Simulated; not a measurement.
**CH4OSSi: Born-Oppenheimer dynamics**

Aim: follow CH4OSSi for 20 steps with a Nosé-Hoover thermostat (1500 K) and see how far bonds stretch and how energy moves between motion and potential.

Computed with an electronic-structure code, Gaussian basis. Level: revPBE/def2-SVP.

## Step 1: The geometry

An earlier PBE0-D4 in a triple-zeta def2 set relaxation fixed the geometry.

SMILES `O[SiH]1CS1`, 8 atoms, charge 0, spin multiplicity 1.

Atoms are counted from 1 here; the program's logs count them from 0.

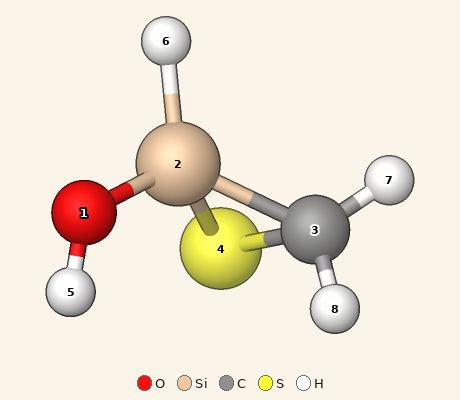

The geometry (oxygen red, silicon light orange, carbon grey, sulfur yellow, hydrogen white); atoms are numbered from 1 in the order of the file.

## Step 2: The run

Contents of in.yaml:

```yaml
crystal:
  periodic: [false, false, false]
  atoms:
    - {symbol: O, position_ang: [-1.426146, 1.262550, -0.241095]}
    - {symbol: Si, position_ang: [0.088699, 0.725667, 0.043361]}
    - {symbol: C, position_ang: [0.486724, -1.036968, 0.330359]}
    - {symbol: S, position_ang: [1.117985, -0.429342, -1.341226]}
    - {symbol: H, position_ang: [-1.957024, 0.766554, -0.867944]}
    - {symbol: H, position_ang: [0.772827, 1.787914, 0.796287]}
    - {symbol: H, position_ang: [1.291666, -1.335982, 0.995613]}
    - {symbol: H, position_ang: [-0.282532, -1.797493, 0.228846]}
basis:
  gaussian: {orbitals: def2-SVP}
hamiltonian: {xc: {name: revPBE}}
md: {timestep: 0.5 fs, n_steps: 20, ensemble: nvt_nose_hoover, temperature: 1500, initial_velocities: maxwell_boltzmann, seed: 109}
```

Run with:

```console
> dft run in.yaml --threads 2 --pin off --events-out ev --progress --plain --max-ram 4352MiB
```

What it wrote, shortened:

```text
Functional definition: revPBE
  name "revPBE"
  cite "Zhang & Yang, Phys. Rev. Lett. 80, 890 (1998) doi:10.1103/PhysRevLett.80.890"
  cite "Perdew, Burke & Ernzerhof, Phys. Rev. Lett. 77, 3865 (1996) doi:10.1103/PhysRevLett.77.3865"
[...]
934 factors; their error is unknown
[...]
mean field -21850.30855046 eV, -802.9840285584 hartree, gradient 3.3e-5 eV, S^2 0.000000; 0 other end points of the search recorded, 0 dependent functions left out
[...]
reference -21850.30858731 eV, -802.9840299127 hartree; 24, 24 occupied and 60, 60 virtual orbitals, 934 factors
md step     0: t =     0.00 fs  T =  1500.0 K  F+E_penalty+E_count = -21850.30855046 eV  E_kin = 1.163340 eV  conserved = -21849.14521047 eV  (27 SCF iters)
[...]
md step     5: t =     2.50 fs  T =  1111.3 K  F+E_penalty+E_count = -21850.00129675 eV  E_kin = 0.861866 eV  conserved = -21849.13946507 eV  (29 SCF iters)
[...]
md step    10: t =     5.00 fs  T =  1046.7 K  F+E_penalty+E_count = -21849.95285439 eV  E_kin = 0.811790 eV  conserved = -21849.14135866 eV  (29 SCF iters)
[...]
md step    15: t =     7.50 fs  T =   782.0 K  F+E_penalty+E_count = -21849.74774017 eV  E_kin = 0.606454 eV  conserved = -21849.14210662 eV  (30 SCF iters)
[...]
md step    19: t =     9.50 fs  T =   572.2 K  F+E_penalty+E_count = -21849.58162786 eV  E_kin = 0.443759 eV  conserved = -21849.13914803 eV  (30 SCF iters)
[...]
md step    20: t =    10.00 fs  T =   661.3 K  F+E_penalty+E_count = -21849.65324441 eV  E_kin = 0.512845 eV  conserved = -21849.14183361 eV  (28 SCF iters)
Total energy: -21849.65328035 eV, -802.9599478259 hartree
Atom 0 at    -1.548383     1.238902    -0.278353 Å, force     2.890980    -0.213239     1.153214 eV/Å
Atom 1 at     0.158838     0.748529     0.122367 Å, force    -1.856699     2.651615    -0.954828 eV/Å
Atom 2 at     0.439745    -1.006034     0.282279 Å, force    -2.142049    -1.106515    -0.812995 eV/Å
Atom 3 at     1.121190    -0.447754    -1.364542 Å, force    -0.081391     0.108782    -0.417756 eV/Å
Atom 4 at    -1.556703     0.560350    -0.967246 Å, force    -0.889713    -0.388987    -0.956316 eV/Å
Atom 5 at     1.061244     1.875962     0.611417 Å, force    -0.622462    -0.398404     0.146181 eV/Å
Atom 6 at     1.167727    -1.308715     0.940202 Å, force     2.401429    -1.135436     2.009236 eV/Å
Atom 7 at    -0.403540    -1.751258     0.273003 Å, force     0.299905     0.482184    -0.166736 eV/Å
Dipole moment:     0.048441    -0.145583     0.274949 e Å
```

It took 22 s on 2 threads of Arm Neoverse V2, shared host.

## Step 3: The trajectory

Step by step, with energies from the first frame:

```tsv
time (fs)	T (K)	potential (meV)	conserved (meV)	C3–H7 (Å)
0.0	1500	0.0	0.00	1.086
0.5	1483	13.7	0.86	1.120
1.0	1405	75.9	2.52	1.152
1.5	1297	161.8	4.26	1.181
2.0	1191	245.1	5.43	1.205
2.5	1111	307.3	5.74	1.222
3.0	1065	343.0	5.38	1.232
3.5	1045	357.4	4.80	1.234
4.0	1042	359.7	4.36	1.230
4.5	1045	357.4	4.09	1.217
5.0	1047	355.7	3.85	1.199
5.5	1042	359.3	3.46	1.174
6.0	1021	374.6	2.87	1.145
6.5	975	410.0	2.31	1.112
7.0	895	472.5	2.22	1.080
7.5	782	560.8	3.10	1.049
8.0	658	658.8	5.00	1.025
8.5	562	735.9	7.00	1.009
9.0	529	761.4	7.58	1.003
9.5	572	726.9	6.06	1.010
10.0	661	655.3	3.38	1.027
```

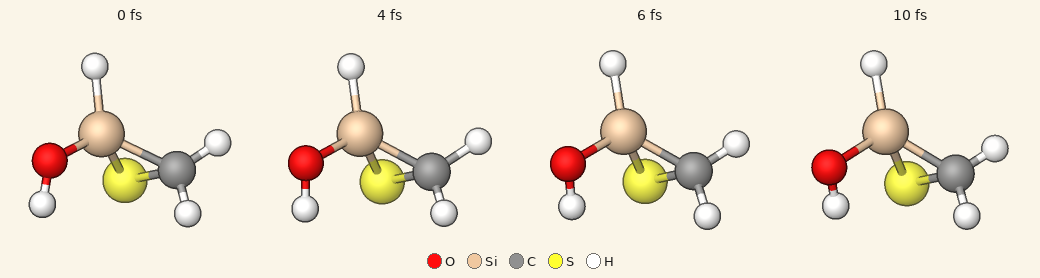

Four frames; sticks are those of the first frame.

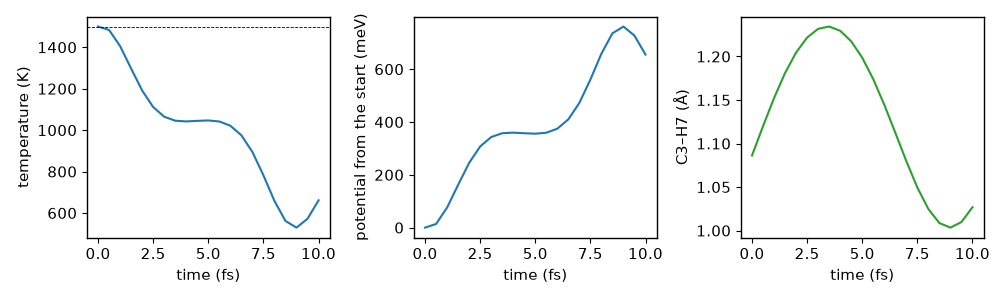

Temperature (the set value dashed), potential energy and the bond that swings most.

Positions (Å) and forces (eV/Å) at 10.0 fs:

```xyz
8

O    -1.548    1.239   -0.278    2.891   -0.213    1.153
Si    0.159    0.749    0.122   -1.857    2.652   -0.955
C     0.440   -1.006    0.282   -2.142   -1.107   -0.813
S     1.121   -0.448   -1.365   -0.081    0.109   -0.418
H    -1.557    0.560   -0.967   -0.890   -0.389   -0.956
H     1.061    1.876    0.611   -0.622   -0.398    0.146
H     1.168   -1.309    0.940    2.401   -1.135    2.009
H    -0.404   -1.751    0.273    0.300    0.482   -0.167
```

## Step 4: Results

| quantity | value |
| --- | --- |
| length | 20 steps of 0.5 fs |
| temperature, first and last frame | 1500, 661 K |
| temperature, second half | mean 795 K, from 529 to 1047 K |
| swing of the potential | 761 meV |
| largest change of the conserved energy | 7.58 meV |
| range of C3–H7 | 1.003 to 1.234 Å |

The temperature starts at 1500 K and ranges from 529 to 1500 K; in so small a system it swings widely. The conserved energy moves by 7.58 meV, 1.0 % of the potential's swing, so the step is short enough for this stretch. C3–H7 swings most, by 0.23 Å; no bond breaks. A run of 10 fs gives no averages.
